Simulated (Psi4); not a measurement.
**C2H2F2 (vinylidene fluoride) at M11/6-31+G(d) (Cartesian functions)**

Aim: the electrostatic solvation energy at fixed shape (ddPCM, acetone) of C2H2F2 (vinylidene fluoride) at M11/6-31+G* (Cartesian functions), from 2 runs. 

The results are computed with Psi4 1.11.

3 further runs of the same task are left out: 3 set aside as unsound or not needed.

**The experiment to reproduce.**

NIST CCCBDB quotes, for the gas: dipole moment 1.38 D.

The runs below are set against these values where they give the same quantity.

### Step 1. Starting point

C2H2F2 has 6 atoms, charge 0, and is taken as a singlet. SMILES: `C=C(F)F`. The coordinates come from a PBE0-D4/def2-TZVP relaxation.

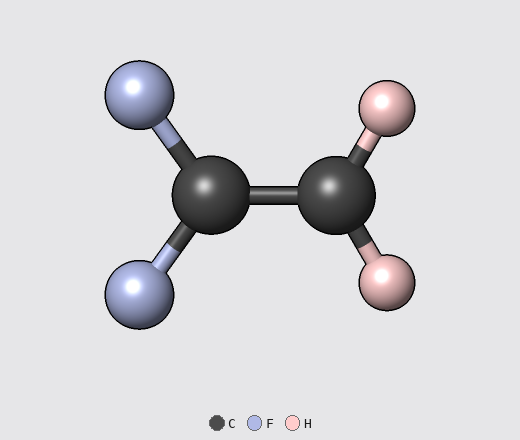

The structure, seen from a chosen angle (carbon dark grey, fluorine light blue, hydrogen pink).

### Step 2. Energy and one-electron properties at M11/6-31+G(d) (Cartesian functions)

The input, input.dat:

```
memory 1600 mb

molecule system {
  0 1
  C     -0.115900     0.471000    -0.544400
  C      0.105000    -0.394600     0.420100
  F     -0.454900    -0.363600     1.607600
  F      0.919200    -1.422100     0.343000
  H      0.394200     0.360600    -1.488400
  H     -0.805600     1.284800    -0.384200
  units angstrom
  symmetry c1
  no_reorient
  no_com
}

set {
  basis    6-31+G*
  scf_type pk
}

energy_value, wavefunction = energy("m11", return_wfn=True)
oeprop(wavefunction, "MBIS_CHARGES", "DIPOLE", "NO_OCCUPATIONS")
print_variables()
```

On the command line:

```bash
$ psi4 -i input.dat -o output.dat -n 1
```

output.dat:

```text
[...]
  Running in c1 symmetry.
[...]
  Nuclear repulsion =  118.253191627133290
[...]
  Multiplicity = 1
[...]
  Nalpha       = 16
  Nbeta        = 16
[...]
    Number of basis functions: 80
[...]
   @RKS iter   1:  -276.84132218093407   -3.47671e-01   6.87947e-03 DIIS/ADIIS
[...]
   @RKS iter   9:  -276.98002761153316   -7.46422e-09   2.06585e-07 DIIS
[...]
    Orbital Energies [Eh]
    ---------------------
    Doubly Occupied:
       1A    -25.119008     2A    -25.119007     3A    -10.629342
       4A    -10.459158     5A     -1.449052     6A     -1.377143
       7A     -0.936073     8A     -0.789315     9A     -0.724466
      10A     -0.678233    11A     -0.666199    12A     -0.594278
      13A     -0.582257    14A     -0.565607    15A     -0.544061
      16A     -0.381813
[...]
  @RKS Final Energy:  -276.98002761153316
   => Energetics <=
    Nuclear Repulsion Energy =            118.2531916271332904
    One-Electron Energy =                -615.8972657858938646
    Two-Electron Energy =                 237.2259134503481732
    DFT Exchange-Correlation Energy =     -16.5618669031207659
    Empirical Dispersion Energy =           0.0000000000000000
    VV10 Nonlocal Energy =                  0.0000000000000000
    Total Energy =                       -276.9800276115331599
[...]
 Multipole Moments:
 ------------------------------------------------------------------------------------
     Multipole            Electronic (a.u.)      Nuclear  (a.u.)        Total (a.u.)
 ------------------------------------------------------------------------------------
 L = 1.  Multiply by 2.5417464519 to convert [e a0] to [Debye]
 Dipole X            :         -7.0939778            6.9955771           -0.0984007
 Dipole Y            :         26.7802254          -26.3947497            0.3854757
 Dipole Z            :        -28.6563957           28.2268391           -0.4295566
 Magnitude           :                                                    0.5854853
[...]
```

It took 9.9 s on 1 thread of Intel Xeon 6975P-C (Granite Rapids), shared host; peak memory 1 GiB.

Atomic charges (e):

| atom | MBIS |
| --- | --- |
| C1 | -0.779 |
| C2 | +0.701 |
| F3 | -0.225 |
| F4 | -0.225 |
| H5 | +0.264 |
| H6 | +0.264 |

### Step 3. The charge distribution at M11/6-31+G(d) (Cartesian functions, ddPCM acetone)

The input, c2h2f2.inp:

```
memory 1600 mb

molecule m {
  0 1
  C
  C 1 1.314656
  F 2 1.313242 1 125.18537
  F 2 1.313249 3 109.62663 1 179.9995
  H 1 1.078669 2 119.68351 3 -179.99828
  H 1 1.078712 5 120.63326 2 -179.99501
  units angstrom
  symmetry c1
  no_reorient
  no_com
}

set {
  basis 6-31+G*
  scf_type pk
  ddx true
  ddx_model pcm
  ddx_solvent acetone
  ddx_radii_set uff
}

e_tot, wfn = energy('m11', return_wfn=True)
oeprop(wfn, 'MBIS_CHARGES', 'DIPOLE', 'NO_OCCUPATIONS')
```

On the command line:

```bash
$ psi4 -i c2h2f2.inp -o c2h2f2.out -n 1
```

c2h2f2.out:

```text
[...]
  Running in c1 symmetry.
[...]
  Nuclear repulsion =  118.253193135146773
[...]
  Multiplicity = 1
[...]
  Nalpha       = 16
  Nbeta        = 16
[...]
    Number of basis functions: 80
[...]
   @RKS iter   1:  -276.84492469695977   -3.51501e-01   6.82753e-03 DIIS/ADIIS
[...]
   @RKS iter   9:  -276.98195082839754   -9.24035e-09   2.32440e-07 DIIS
[...]
    Orbital Energies [Eh]
    ---------------------
    Doubly Occupied:
       1A    -25.121177     2A    -25.121176     3A    -10.627773
       4A    -10.455253     5A     -1.450996     6A     -1.379330
       7A     -0.933986     8A     -0.790782     9A     -0.726760
      10A     -0.680006    11A     -0.664779    12A     -0.597147
      13A     -0.583295    14A     -0.564912    15A     -0.540543
      16A     -0.380395
[...]
  @RKS Final Energy:  -276.98195082839754
   => Energetics <=
    Nuclear Repulsion Energy =            118.2531931351467733
    One-Electron Energy =                -615.9536093089137694
    Two-Electron Energy =                 237.2838585273681247
    DFT Exchange-Correlation Energy =     -16.5632759583873757
    Empirical Dispersion Energy =           0.0000000000000000
    VV10 Nonlocal Energy =                  0.0000000000000000
    DD Solvation Energy =                 -0.0021172236113368
    Total Energy =                       -276.9819508283975438
[...]
 Multipole Moments:
 ------------------------------------------------------------------------------------
     Multipole            Electronic (a.u.)      Nuclear  (a.u.)        Total (a.u.)
 ------------------------------------------------------------------------------------
 L = 1.  Multiply by 2.5417464519 to convert [e a0] to [Debye]
 Dipole X            :         -0.0000463            0.0000859            0.0000396
 Dipole Y            :          0.0000131           -0.0000102            0.0000029
 Dipole Z            :          4.2003294           -4.8925059           -0.6921765
 Magnitude           :                                                    0.6921765
[...]
```

It took 14 s on 1 thread of Intel Xeon 6975P-C (Granite Rapids), shared host; peak memory 1 GiB.

Atomic charges (e):

| atom | MBIS |
| --- | --- |
| C1 | -0.776 |
| C2 | +0.693 |
| F3 | -0.232 |
| F4 | -0.232 |
| H5 | +0.274 |
| H6 | +0.274 |

### Step 4. Results

Level: M11/6-31+G* (Cartesian functions).

| quantity | value |
| --- | --- |
| gas phase: total energy | -276.98003 Eh |
| gas phase: dipole moment | 1.49 D |
| gas phase: HOMO energy | -10.39 eV |
| gas phase: LUMO energy | 0.72 eV |
| gas phase: HOMO–LUMO gap | 11.11 eV |
| ddPCM, acetone: total energy | -276.98195 Eh |
| ddPCM, acetone: dipole moment | 1.76 D |
| ddPCM, acetone: HOMO energy | -10.35 eV |
| ddPCM, acetone: LUMO energy | 0.31 eV |
| ddPCM, acetone: HOMO–LUMO gap | 10.66 eV |
| ddPCM, acetone: solvent term in the energy | -5.6 kJ/mol |
| energy change from gas to solvent at fixed shape | -0.052 eV |

The solvent model (ddPCM, acetone) lowers the energy by 0.05 eV (−1.2 kcal/mol) at the same shape. It holds the electrostatic part alone, without cavity or dispersion terms. At M11/6-31+G*: The measured dipole moment is 1.38 D (NIST CCCBDB); the computed value is 0.11 D (8 %) too high.
